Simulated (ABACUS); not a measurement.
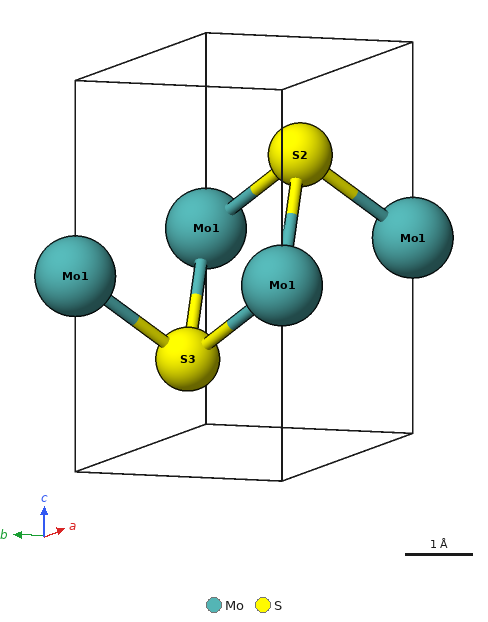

*The structure (ball-and-stick view of the cell of the calculation, seen at an oblique angle; atoms are numbered from 1 in the order of the input).*

## MoS2: single-point calculation at one volume of an equation of state (part 1 of 3)

System: MoS2 (3 atoms in the cell).
Method: Kohn-Sham DFT of a periodic cell, PBE, spin-orbit coupling, PseudoDojo NC FR 0.4 PBE standard, no spin polarisation (ABACUS 3.10.1).

The structure derives from a Materials Project entry. It belongs to a series of runs on one base structure; here: volume scaled by 0.94.

**Input file**
```
INPUT_PARAMETERS
suffix              MoS2
calculation         scf
basis_type          lcao
pseudo_dir          ./
orbital_dir         ./
symmetry            0
dft_functional      pbe
ecutwfc             100
pseudo_rcut         10
nspin               4
nbands              34
ks_solver           genelpa
smearing_method     fd
smearing_sigma      0.00367493
scf_thr             1e-07
scf_nmax            100
mixing_type         broyden
mixing_beta         0.4
cal_force           1
cal_stress          1
noncolin            0
lspinorb            1
out_mul             1
```

**File STRU**
```
ATOMIC_SPECIES
Mo 95.9500 Mo.upf
S 32.0600 S.upf

NUMERICAL_ORBITAL
Mo_confined-atom_7au_3s2p2d1f.orb
S_confined-atom_7au_2s2p1d.orb

LATTICE_CONSTANT
1.8897261246

LATTICE_VECTORS
3.1615794509 0.0000000000 0.0000000000
-1.5807897255 2.7380081205 0.0000000000
0.0000000000 0.0000000000 6.1836112739

ATOMIC_POSITIONS
Cartesian

Mo
0.0
1
0.0000000000 0.0000000000 3.0918056370 1 1 1

S
0.0
2
1.5807897256 0.9126693734 4.6048158483 1 1 1
-0.0000000002 1.8253387471 1.5787954256 1 1 1
```

**File KPT**
```
K_POINTS
0
Gamma
6 6 3 0 0 0
```

Hardware: 4 threads of Intel Xeon (Sapphire Rapids), 16 GiB of memory available, shared host.

Launch command:
```bash
OMP_NUM_THREADS=1 mpirun -np 4 abacus > log
```

**Output**
```
ABACUS v3.10.1

               Atomic-orbital Based Ab-initio Computation at UStc

 ------------------------------------------------------------------------------------

 READING GENERAL INFORMATION
                           global_out_dir = OUT.MoS2/
                           global_in_card = INPUT
                               pseudo_dir = ./
                              orbital_dir = ./
                                    DSIZE = 4
                                    GSIZE = 1

 READING UNITCELL INFORMATION
                                    ntype = 2
                  lattice constant (Bohr) = 1.88973
              lattice constant (Angstrom) = 1

 READING ATOM TYPE 1
                               atom label = Mo
                      L=0, number of zeta = 3
                      L=1, number of zeta = 2
                      L=2, number of zeta = 2
                      L=3, number of zeta = 1
             number of atom for this type = 1
               magnetization of element 1 = [ 0, 0, 0 ]

 READING ATOM TYPE 2
                               atom label = S
                      L=0, number of zeta = 2
                      L=1, number of zeta = 2
                      L=2, number of zeta = 1
             number of atom for this type = 2
               magnetization of element 2 = [ 0, 0, 0 ]

                        TOTAL ATOM NUMBER = 3
CARTESIAN COORDINATES ( UNIT =       1.889726124600 Bohr ).
    atom                   x                   y                   z     mag                  vx                  vy                  vz
tauc_Mo1            0.0000000000        0.0000000000        3.0918056370  0.0000        0.0000000000        0.0000000000        0.0000000000
tauc_S1            1.5807897256        0.9126693734        4.6048158483  0.0000        0.0000000000        0.0000000000        0.0000000000
tauc_S2           -0.0000000002        1.8253387471        1.5787954256  0.0000        0.0000000000        0.0000000000        0.0000000000

                          Volume (Bohr^3) = 361.225
                             Volume (A^3) = 53.5279

 Lattice vectors: (Cartesian coordinate: in unit of a_0)
             +3.16158                  +0                  +0
             -1.58079            +2.73801                  +0
                   +0                  +0            +6.18361
 Reciprocal vectors: (Cartesian coordinate: in unit of 2 pi/a_0)
            +0.316298           +0.182615                  -0
                   -0           +0.365229                  -0
                   +0                  -0           +0.161718
 The esolver type has been set to : ksdft_lcao

                PAO radial cut off (Bohr) = 10

 Read in pseudopotential file is Mo.upf
                     pseudopotential type = NC
          exchange-correlation functional = PBE
                 nonlocal core correction = 1
                        valence electrons = 14
                                     lmax = 2
                           number of zeta = 6
                     number of projectors = 10
                           L of projector = 0
                           L of projector = 0
                           L of projector = 1
                           L of projector = 1
                           L of projector = 1
                           L of projector = 1
                           L of projector = 2
                           L of projector = 2
                           L of projector = 2
                           L of projector = 2
                PAO radial cut off (Bohr) = 10

 Read in pseudopotential file is S.upf
                     pseudopotential type = NC
          exchange-correlation functional = PBE
                 nonlocal core correction = 1
                        valence electrons = 6
                                     lmax = 2
                           number of zeta = 3
                     number of projectors = 10
                           L of projector = 0
                           L of projector = 0
                           L of projector = 1
                           L of projector = 1
                           L of projector = 1
                           L of projector = 1
                           L of projector = 2
                           L of projector = 2
                           L of projector = 2
                           L of projector = 2
     initial pseudo atomic orbital number = 36

 SETUP THE ELECTRONS NUMBER
            electron number of element Mo = 14
      total electron number of element Mo = 14
             electron number of element S = 6
       total electron number of element S = 12
            AUTOSET number of electrons:  = 26
                           occupied bands = 26
                                   NLOCAL = 104
                                   NBANDS = 34
                                   NBANDS = 34
                                   NLOCAL = 104

%%%%%%%%%%%%%%%%%%%%%%%%%%%%%%%%%%%%%%%%%%%%%%%%%%%%%%%%%%%%%%%%%%%%%%%%%%%%%%%%%%%%%%%%%%%%%%%%%%%%%%%%%%
 Warning: the number of valence electrons in pseudopotential > 6 for Mo: [Kr] 4d5 5s1
 Pseudopotentials with additional electrons can yield (more) accurate outcomes, but may be less efficient.
 If you're confident that your chosen pseudopotential is appropriate, you can safely ignore this warning.
%%%%%%%%%%%%%%%%%%%%%%%%%%%%%%%%%%%%%%%%%%%%%%%%%%%%%%%%%%%%%%%%%%%%%%%%%%%%%%%%%%%%%%%%%%%%%%%%%%%%%%%%%%

 SETUP THE PLANE WAVE BASIS
 energy cutoff for charge/potential (unit:Ry) = 400
            fft grid for charge/potential = [ 40, 40, 75 ]
                        fft grid division = [ 5, 5, 5 ]
        big fft grid for charge/potential = [ 8, 8, 15 ]
                                     nbxx = 256
                                     nrxx = 32000

 SETUP PLANE WAVES FOR CHARGE/POTENTIAL
                    number of plane waves = 48705
                         number of sticks = 979

 PARALLEL PW FOR CHARGE/POTENTIAL
     PROC   COLUMNS(POT)             PW
        1            246          12178
        2            244          12176
        3            245          12175
        4            244          12176
 --------------- sum -------------------
        4            979          48705
                            number of |g| = 2222
                                  max |g| = 36.1803
                                  min |g| = 0

----------- Double Check Mixing Parameters Begin ------------
mixing_type: broyden
mixing_beta: 0.4
mixing_gg0: 1
mixing_gg0_min: 0.1
mixing_beta_mag: 1.6
mixing_gg0_mag: 0
mixing_ndim: 8
----------- Double Check Mixing Parameters End ------------

 SETUP K-POINTS
                                    nspin = 4
                   Input type of k points = Monkhorst-Pack(Gamma)
                                   nkstot = 108
K-POINTS DIRECT COORDINATES
 KPOINTS    DIRECT_X    DIRECT_Y    DIRECT_Z  WEIGHT
       1  0.00000000  0.00000000  0.00000000  0.0093
       2  0.16666667  0.00000000  0.00000000  0.0093
       3  0.33333333  0.00000000  0.00000000  0.0093
       4  0.50000000  0.00000000  0.00000000  0.0093
       5  0.66666667  0.00000000  0.00000000  0.0093
       6  0.83333333  0.00000000  0.00000000  0.0093
       7  0.00000000  0.16666667  0.00000000  0.0093
       8  0.16666667  0.16666667  0.00000000  0.0093
       9  0.33333333  0.16666667  0.00000000  0.0093
      10  0.50000000  0.16666667  0.00000000  0.0093
      11  0.66666667  0.16666667  0.00000000  0.0093
      12  0.83333333  0.16666667  0.00000000  0.0093
      13  0.00000000  0.33333333  0.00000000  0.0093
      14  0.16666667  0.33333333  0.00000000  0.0093
      15  0.33333333  0.33333333  0.00000000  0.0093
      16  0.50000000  0.33333333  0.00000000  0.0093
      17  0.66666667  0.33333333  0.00000000  0.0093
      18  0.83333333  0.33333333  0.00000000  0.0093
      19  0.00000000  0.50000000  0.00000000  0.0093
      20  0.16666667  0.50000000  0.00000000  0.0093
      21  0.33333333  0.50000000  0.00000000  0.0093
      22  0.50000000  0.50000000  0.00000000  0.0093
      23  0.66666667  0.50000000  0.00000000  0.0093
      24  0.83333333  0.50000000  0.00000000  0.0093
      25  0.00000000  0.66666667  0.00000000  0.0093
      26  0.16666667  0.66666667  0.00000000  0.0093
      27  0.33333333  0.66666667  0.00000000  0.0093
      28  0.50000000  0.66666667  0.00000000  0.0093
      29  0.66666667  0.66666667  0.00000000  0.0093
      30  0.83333333  0.66666667  0.00000000  0.0093
[... 78 further k points ...]

           k-point number in this process = 108
       minimum distributed K point number = 108

[... K-POINTS CARTESIAN COORDINATES: 108 rows ...]

[... K-POINTS DIRECT COORDINATES: 108 rows ...]

 SETUP PLANE WAVES FOR WAVE FUNCTIONS
     energy cutoff for wavefunc (unit:Ry) = 100
              fft grid for wave functions = [ 40, 40, 75 ]
                    number of plane waves = 10039
                         number of sticks = 349

 PARALLEL PW FOR WAVE FUNCTIONS
     PROC   COLUMNS(POT)             PW
        1             88           2512
        2             87           2507
        3             87           2511
        4             87           2509
 --------------- sum -------------------
        4            349          10039

 SET NONLOCAL PSEUDOPOTENTIAL PROJECTORS
 SET NONLOCAL PSEUDOPOTENTIAL PROJECTORS
 max number of nonlocal projetors among all species is 10

 -------------------------------------------
 SELF-CONSISTENT
 -------------------------------------------

 SETUP SEARCHING RADIUS FOR PROGRAM TO SEARCH ADJACENT ATOMS
                  longest orb rcut (Bohr) = 7
   longest nonlocal projector rcut (Bohr) = 1.66
                     search radius (Bohr) = 17.3
              searching radius is (Bohr)) = 17.3
         searching radius unit is (Bohr)) = 1.89
                         PeriodicBoundary = 1
                        Radius(unit:lat0) = 9.17
                                   glayer = [ 5, 5, 3 ]
                             glayer_minus = [ 4, 4, 2 ]

Find the coordinate range of the input atom(unit:lat0).
                                  min_tau = [ -19, -11, -10.8 ]
                                  max_tau = [ 20.6, 12.8, 17 ]
                                BoxNumber = [ 9, 9, 5 ]

 SETUP EXTENDED REAL SPACE GRID FOR GRID INTEGRATION
                          real space grid = [ 40, 40, 75 ]
                 big cell numbers in grid = [ 8, 8, 15 ]
             meshcell numbers in big cell = [ 5, 5, 5 ]
                        extended fft grid = [ 11, 11, 9 ]
                dimension of extened grid = [ 31, 31, 34 ]
                            UnitCellTotal = 75
              Atom number in sub-FFT-grid = 3
    Local orbitals number in sub-FFT-grid = 104
                                ParaV.nnr = 87192
                                 init_chg = atomic

 LCAO ALGORITHM --------------- ION=   1  ELEC=   1--------------------------------
total magnetism (Bohr mag/cell)	9.86237e-17	4.54588e-16	-2.84426e-15
       absolute magnetism (Bohr mag/cell) = 4.50517e-15

 Density error is 0.101681844251
----------------------------------------------------------
     Energy           Rydberg                 eV
----------------------------------------------------------
 E_KohnSham     -184.6724393451      -2512.5974386528
 E_Harris       -191.0616989637      -2599.5277754667
 E_Fermi        0.8535725377         11.6134501688
----------------------------------------------------------

 LCAO ALGORITHM --------------- ION=   1  ELEC=   2--------------------------------
total magnetism (Bohr mag/cell)	3.55826e-15	-2.07085e-15	-4.44691e-15
       absolute magnetism (Bohr mag/cell) = 7.95605e-15

 Density error is 0.0577484160728
----------------------------------------------------------
     Energy           Rydberg                 eV
----------------------------------------------------------
 E_KohnSham     -184.7487237040      -2513.6353406015
 E_Harris       -179.3024730916      -2439.5352995380
 E_Fermi        0.8061054541         10.9676273651
----------------------------------------------------------

 LCAO ALGORITHM --------------- ION=   1  ELEC=   3--------------------------------
total magnetism (Bohr mag/cell)	7.77498e-16	-4.59758e-16	4.31352e-16
       absolute magnetism (Bohr mag/cell) = 3.95476e-15

 Density error is 0.0290592104345
----------------------------------------------------------
     Energy           Rydberg                 eV
----------------------------------------------------------
 E_KohnSham     -184.7782631632      -2514.0372455626
 E_Harris       -185.8743456538      -2528.9502129130
 E_Fermi        0.8237008651         11.2070252128
----------------------------------------------------------

 LCAO ALGORITHM --------------- ION=   1  ELEC=   4--------------------------------
total magnetism (Bohr mag/cell)	3.3627e-16	2.82569e-16	1.20928e-15
       absolute magnetism (Bohr mag/cell) = 4.22289e-15

 Density error is 0.00926396551093
----------------------------------------------------------
     Energy           Rydberg                 eV
----------------------------------------------------------
 E_KohnSham     -184.7818305359      -2514.0857821584
 E_Harris       -184.0846305141      -2504.5998892165
 E_Fermi        0.8186422655         11.1381994347
----------------------------------------------------------

 LCAO ALGORITHM --------------- ION=   1  ELEC=   5--------------------------------
total magnetism (Bohr mag/cell)	-3.88062e-16	-1.05385e-18	1.64709e-15
       absolute magnetism (Bohr mag/cell) = 4.45494e-15

 Density error is 0.00376376306329
----------------------------------------------------------
     Energy           Rydberg                 eV
----------------------------------------------------------
 E_KohnSham     -184.7827089002      -2514.0977329176
 E_Harris       -185.0591205608      -2517.8585064960
 E_Fermi        0.8220934076         11.1851546322
----------------------------------------------------------

 LCAO ALGORITHM --------------- ION=   1  ELEC=   6--------------------------------
total magnetism (Bohr mag/cell)	4.11152e-16	3.88214e-16	-3.48532e-16
       absolute magnetism (Bohr mag/cell) = 3.89619e-15

 Density error is 0.000597703272896
----------------------------------------------------------
     Energy           Rydberg                 eV
----------------------------------------------------------
 E_KohnSham     -184.7828229654      -2514.0992848547
 E_Harris       -184.7178615659      -2513.2154396716
 E_Fermi        0.8211760204         11.1726729389
----------------------------------------------------------

 LCAO ALGORITHM --------------- ION=   1  ELEC=   7--------------------------------
total magnetism (Bohr mag/cell)	-6.15615e-16	1.66365e-16	-1.52215e-15
       absolute magnetism (Bohr mag/cell) = 4.07675e-15

 Density error is 0.000168420928966
----------------------------------------------------------
     Energy           Rydberg                 eV
----------------------------------------------------------
 E_KohnSham     -184.7828275520      -2514.0993472581
 E_Harris       -184.7924465534      -2514.2302204863
 E_Fermi        0.8215789777         11.1781554533
----------------------------------------------------------

 LCAO ALGORITHM --------------- ION=   1  ELEC=   8--------------------------------
total magnetism (Bohr mag/cell)	-5.03757e-16	-5.70765e-16	-1.03624e-15
       absolute magnetism (Bohr mag/cell) = 3.96907e-15

 Density error is 0.000107105855693
----------------------------------------------------------
     Energy           Rydberg                 eV
```
